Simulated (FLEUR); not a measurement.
# Fe3Ge: energy against a fixed spin moment, part 2 of 2

Wanted: E(M) for Fe3Ge, with its minima.

FLEUR MaX-R8.1; PBE; all-electron FLAPW, Dirac cores, scalar-relativistic bands.

So far, magnetization (μB): step 2 (the free run) 6.56.

## 4. Moment fixed at 6.643 μB

Two Fermi energies hold the total moment; the run starts from the free run's density.

File inp.xml:

```
<?xml version="1.0" encoding="UTF-8" standalone="no"?>
<fleurInput fleurInputVersion="0.39">
   <comment>
      Fe3Ge
   </comment>
   <calculationSetup>
      <cutoffs Kmax="3.6" Gmax="10.8" GmaxXC="10.8" numbands="0"/>
      <scfLoop itmax="90" minDistance="0.00002" maxIterBroyd="15" imix="Anderson" alpha="0.05" precondParam="0.0" spinf="2.0" sdNocoIR="T"/>
      <coreElectrons ctail="T" frcor="F" kcrel="0" coretail_lmax="0"/>
      <xcFunctional name="pbe" relativisticCorrections="F"/>
      <magnetism jspins="2" fixed_moment="6.643"/>
      <soc l_soc="F" theta="0.0" phi="0.0" spav="F"/>
      <expertModes spex="0" secvar="F"/>
      <geometryOptimization l_f="F" forcealpha="1.0" forcemix="BFGS" epsdisp="0.00001" epsforce="0.00001"/>
      <ldaU l_linMix="F" mixParam="0.05" spinf="1.0"/>
   </calculationSetup>
   <cell>
      <bzIntegration valenceElectrons="62.0" mode="hist" fermiSmearingEnergy="0.00110248">
         <kPointListSelection listName="default-1"/>
         <xi:include xmlns:xi="http://www.w3.org/2001/XInclude" href="kpts.xml"> </xi:include>
      </bzIntegration>
      <xi:include xmlns:xi="http://www.w3.org/2001/XInclude" href="sym.xml"> </xi:include>
      <bulkLattice scale="1.0">
         <bravaisMatrix>
            <row-1>    6.9173434617558840     0.0000000000000000     0.0000000000000000</row-1>
            <row-2>    0.0000000000000000     6.9173434617558840     0.0000000000000000</row-2>
            <row-3>    0.0000000000000000     0.0000000000000000     6.9173434617558840</row-3>
         </bravaisMatrix>
      </bulkLattice>
   </cell>
   <atomSpecies>
      <species name="Iron (Fe) 2.800" element="Fe" atomicNumber="26">
         <mtSphere radius="2.38" gridPoints="787" logIncrement="0.016"/>
         <atomicCutoffs lmax="8" lnonsphr="6"/>
         <electronConfig flipSpins="F">
            <coreConfig>(1s1/2) (2s1/2) (2p1/2) (2p3/2)</coreConfig>
            <valenceConfig>(3s1/2) (3p1/2) (3p3/2) (4s1/2) (3d3/2) (3d5/2)</valenceConfig>
            <stateOccupation state="(3d3/2)" spinUp="1.4" spinDown="1.0"/>
            <stateOccupation state="(3d5/2)" spinUp="3.0" spinDown="0.6"/>
         </electronConfig>
         <energyParameters s="4" p="4" d="3" f="4"/>
         <lo type="SCLO" l="0" n="3" eDeriv="0"/>
         <lo type="SCLO" l="1" n="3" eDeriv="0"/>
      </species>
      <species name="Germanium (Ge)" element="Ge" atomicNumber="32">
         <mtSphere radius="2.38" gridPoints="787" logIncrement="0.016"/>
         <atomicCutoffs lmax="8" lnonsphr="6"/>
         <electronConfig flipSpins="F">
            <coreConfig>(1s1/2) (2s1/2) (2p1/2) (2p3/2) (3s1/2) (3p1/2) (3p3/2)</coreConfig>
            <valenceConfig>(4s1/2) (3d3/2) (3d5/2) (4p1/2) (4p3/2)</valenceConfig>
            <stateOccupation state="(4p1/2)" spinUp="0.333333" spinDown="0.333333"/>
            <stateOccupation state="(4p3/2)" spinUp="0.666667" spinDown="0.666667"/>
         </electronConfig>
         <energyParameters s="4" p="4" d="3" f="4"/>
      </species>
   </atomSpecies>
   <atomGroups>
      <atomGroup species="Iron (Fe) 2.800">
         <relPos label="                   1">.0000000000 1.000/2.000 1.000/2.000</relPos>
         <relPos label="                   2">1.000/2.000 1.000/2.000 .0000000000</relPos>
         <relPos label="                   3">1.000/2.000 .0000000000 1.000/2.000</relPos>
         <force calculate="T" relaxXYZ="TTT"/>
      </atomGroup>
      <atomGroup species="Germanium (Ge)">
         <relPos label="                   4">.0000000000 .0000000000 .0000000000</relPos>
         <force calculate="T" relaxXYZ="TTT"/>
      </atomGroup>
   </atomGroups>
   <output dos="F" band="F" slice="F">
      <bandDOS minEnergy="-.5*Htr" maxEnergy="0.5*Htr" sigma="0.015" storeEVData="T"/>
      <plotting iplot="0" polar="F">
         <plot TwoD="T" vec1="  1.0  0.0  0.0" vec2="  0.0  1.0  0.0" vec3="  0.0  0.0  1.0" zero="  0.0  0.0  0.0" file="plot"/>
      </plotting>
      <moessbauerParams electricFieldGradient="F" isomerShift="F" coreHyperfine="F" valenceHyperfine="F"/>
   </output>
</fleurInput>
```

Launch:

```bash
> OMP_NUM_THREADS=1 mpirun -n 4 fleur_MPI > fleur.log
```

Output:

```text
[banner, memory and clock lines left out]
Welcome to FLEUR        (www.flapw.de)
      MaX-Release 8.1          (www.max-centre.eu)

 ========== k-point set info ==========
 Selected k-point list: default-1
 k-point list type: mesh
 0 x 0 x 0
 Number of k points: 36

 [... set-up left out ...]
 Iteration:     1   Distance:       0.72476110 me/bohr^3
 Iteration:     2   Distance:       0.69264408 me/bohr^3
 Iteration:     3   Distance:       0.05274657 me/bohr^3
 Iteration:     4   Distance:       0.03193256 me/bohr^3
 Iteration:     5   Distance:       0.01730041 me/bohr^3
 Iteration:     6   Distance:       0.01527716 me/bohr^3
 Iteration:     7   Distance:       0.00476750 me/bohr^3
 Iteration:     8   Distance:       0.00137098 me/bohr^3
 Iteration:     9   Distance:       0.00082947 me/bohr^3
 Iteration:    10   Distance:       0.00040035 me/bohr^3
 Iteration:    11   Distance:       0.00022502 me/bohr^3
 Iteration:    12   Distance:       0.00006424 me/bohr^3
 Iteration:    13   Distance:       0.00001053 me/bohr^3

 ********************************************************************
 Run finished successfully
 Stop message:
   all done
 ********************************************************************

--- out.xml (last complete iteration) ---
<iteration numberForCurrentRun="   13" overallNumber="   36">
         [... left out ...]
         <bandgap value="0.0250533598" units="eV"/>
         <sumValenceSingleParticleEnergies value="-21.3000897111" units="Htr"/>
         <bandgap value="0.0692278799" units="eV"/>
         <sumValenceSingleParticleEnergies value="-43.1836769793" units="Htr"/>
         <FermiEnergy value="0.3858225899" units="Htr"/>
         <FixedTotalMoment fermiEnergyUp="0.3884626487" fermiEnergyDown="0.3858225899" units="Htr"/>
         [... left out ...]
         <magneticMomentsInMTSpheres units="muBohr">
            <globalMagMoment atomType="1" vec="0.00000   0.00000   2.29434"/>
            <globalMagMoment atomType="2" vec="0.00000   0.00000  -0.14082"/>
         </magneticMomentsInMTSpheres>
         [... left out ...]
         <totalEnergy value="    -5917.5011675888" units="Htr">
            <sumOfEigenvalues value="    -3408.2729307524">
               <coreElectrons value="-3365.0892537731"/>
               <valenceElectrons value="-43.1836769793"/>
            </sumOfEigenvalues>
         [... left out ...]
            <freeEnergy value="-5917.5014319829"/>
            <extrapolationTo0K value="-5917.5012997859"/>
         </totalEnergy>
         <densityConvergence units="me/bohr^3">
            <chargeDensity spin="1" distance="0.0000083725"/>
            <chargeDensity spin="2" distance="0.0000063343"/>
            <overallChargeDensity distance="0.0000104625"/>
            <spinDensity distance="0.0000105348"/>
         </densityConvergence>
      </iteration>
```

Elapsed: 14 s, on 4 MPI ranks of Arm Neoverse V1, shared host; peak memory 0.21 GiB; 57 s of CPU time.

Numbers from this step:

```yaml
magnetization: 6.643 μB
```

Its energy lies +1.5 meV a cell from the free run's.

## 5. Moment fixed at 5.536 μB

inp.xml: that of step 4 with these lines changed.

```diff
@@ -10,3 +10,3 @@
       <xcFunctional name="pbe" relativisticCorrections="F"/>
-      <magnetism jspins="2" fixed_moment="6.643"/>
+      <magnetism jspins="2" fixed_moment="5.536"/>
       <soc l_soc="F" theta="0.0" phi="0.0" spav="F"/>
```

Output:

```text
[banner, memory and clock lines left out]
Welcome to FLEUR        (www.flapw.de)
      MaX-Release 8.1          (www.max-centre.eu)

 ========== k-point set info ==========
 Selected k-point list: default-1
 k-point list type: mesh
 0 x 0 x 0
 Number of k points: 36

 [... set-up left out ...]
 Iteration:     1   Distance:       9.61799916 me/bohr^3
 Iteration:     2   Distance:       9.18814392 me/bohr^3
 Iteration:     3   Distance:       1.58175086 me/bohr^3
 Iteration:     4   Distance:       0.69220375 me/bohr^3
 Iteration:     5   Distance:       0.53366369 me/bohr^3
[...]
<sumOfEigenvalues value="    -3408.4943469049">
               <coreElectrons value="-3365.2473115686"/>
               <valenceElectrons value="-43.2470353363"/>
            </sumOfEigenvalues>
         [... left out ...]
            <freeEnergy value="-5917.4954470062"/>
            <extrapolationTo0K value="-5917.4951478576"/>
         </totalEnergy>
         <densityConvergence units="me/bohr^3">
            <chargeDensity spin="1" distance="0.0000089990"/>
            <chargeDensity spin="2" distance="0.0000092117"/>
            <overallChargeDensity distance="0.0000159797"/>
            <spinDensity distance="0.0000087364"/>
         </densityConvergence>
      </iteration>
```

Wall time 19 s (4 MPI ranks); peak memory 0.21 GiB; 77 s of CPU time.

Read from the output:

```
magnetization : 5.536 μB
```

Its energy lies +164.4 meV a cell from the free run's.

## 6. Moment fixed at 7.75 μB

inp.xml: that of step 5 with these lines changed.

```diff
@@ -10,3 +10,3 @@
       <xcFunctional name="pbe" relativisticCorrections="F"/>
-      <magnetism jspins="2" fixed_moment="5.536"/>
+      <magnetism jspins="2" fixed_moment="7.75"/>
       <soc l_soc="F" theta="0.0" phi="0.0" spav="F"/>
```

Output:

```text
[banner, memory and clock lines left out]
Welcome to FLEUR        (www.flapw.de)
      MaX-Release 8.1          (www.max-centre.eu)

 ========== k-point set info ==========
 Selected k-point list: default-1
 k-point list type: mesh
 0 x 0 x 0
 Number of k points: 36

 [... set-up left out ...]
 Iteration:     1   Distance:      10.05839506 me/bohr^3
 Iteration:     2   Distance:       9.61648224 me/bohr^3
 Iteration:     3   Distance:       2.12674238 me/bohr^3
 Iteration:     4   Distance:       0.46834969 me/bohr^3
 Iteration:     5   Distance:       0.38648871 me/bohr^3
[...]
<sumOfEigenvalues value="    -3408.1097611583">
               <coreElectrons value="-3364.9342789990"/>
               <valenceElectrons value="-43.1754821594"/>
            </sumOfEigenvalues>
         [... left out ...]
            <freeEnergy value="-5917.4958112493"/>
            <extrapolationTo0K value="-5917.4956250874"/>
         </totalEnergy>
         <densityConvergence units="me/bohr^3">
            <chargeDensity spin="1" distance="0.0000048883"/>
            <chargeDensity spin="2" distance="0.0000061974"/>
            <overallChargeDensity distance="0.0000068201"/>
            <spinDensity distance="0.0000088370"/>
         </densityConvergence>
      </iteration>
```

It took 16 s on 4 MPI ranks; peak memory 0.21 GiB; 65 s of CPU time.

This step gave:

| Property | Result |
| --- | --- |
| magnetization | 7.75 μB |

Its energy lies +154.5 meV a cell from the free run's.

## 7. The curve

The other moments were run in the same way.

Energy over the lowest against total spin moment:

| total spin moment (μB a cell) | energy over the lowest (meV a cell) |
| --- | --- |
| 0.00 | 1476 |
| 1.11 | 1375 |
| 2.21 | 1101 |
| 3.32 | 753 |
| 4.43 | 418 |
| 5.54 | 164 |
| 6.56 | 0 |
| 6.64 | 1.52 |
| 7.75 | 154 |
| 8.86 | 726 |

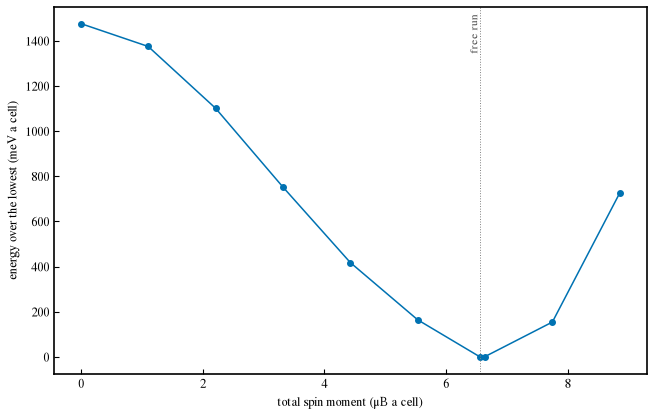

Energy over the lowest, plotted against total spin moment.

The moment, largest sphere moment by total spin moment:

| total spin moment (μB a cell) | moment, largest sphere moment (μB) |
| --- | --- |
| 0.00 | 0 |
| 1.11 | 0.397 |
| 2.21 | 0.782 |
| 3.32 | 1.15 |
| 4.43 | 1.53 |
| 5.54 | 1.92 |
| 6.56 | 2.27 |
| 6.64 | 2.29 |
| 7.75 | 2.63 |
| 8.86 | 2.93 |

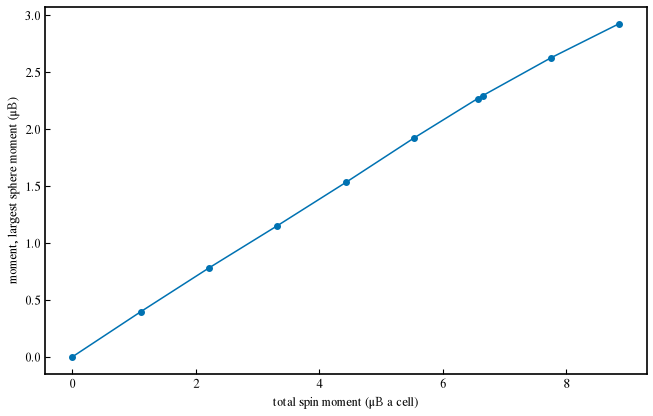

Moment, largest sphere moment, plotted against total spin moment.

## 8. Results

```yaml
moment_of_the_free_run: 6.56 μB a cell
moment_of_the_lowest_point: 6.56 μB a cell
energy_of_the_spinless_run: 1476 meV a cell over the lowest
```

The lowest point lies 1476 meV a cell under the spinless run, in free energy at a smearing of 0.03 eV. The point at zero is the spinless run. Opposed orders, which also have no total moment, were not run.

[Logs and program files are shortened in this print: banners, set-up blocks, solver, clock and traceback lines can be left out without a mark of their own.]

[Logs are printed without paths, hosts, clocks, repeated set-up lines and the standing remarks that a program may print on its own settings, such as how far it seeks lower states.]

[Hosts, paths, dates, database ids (printed as entryN), source tags and the programs' standing remarks are cut or masked in the printed files.]

[Where a cell is said to come from a database of computed structures, the database is the Materials Project.]
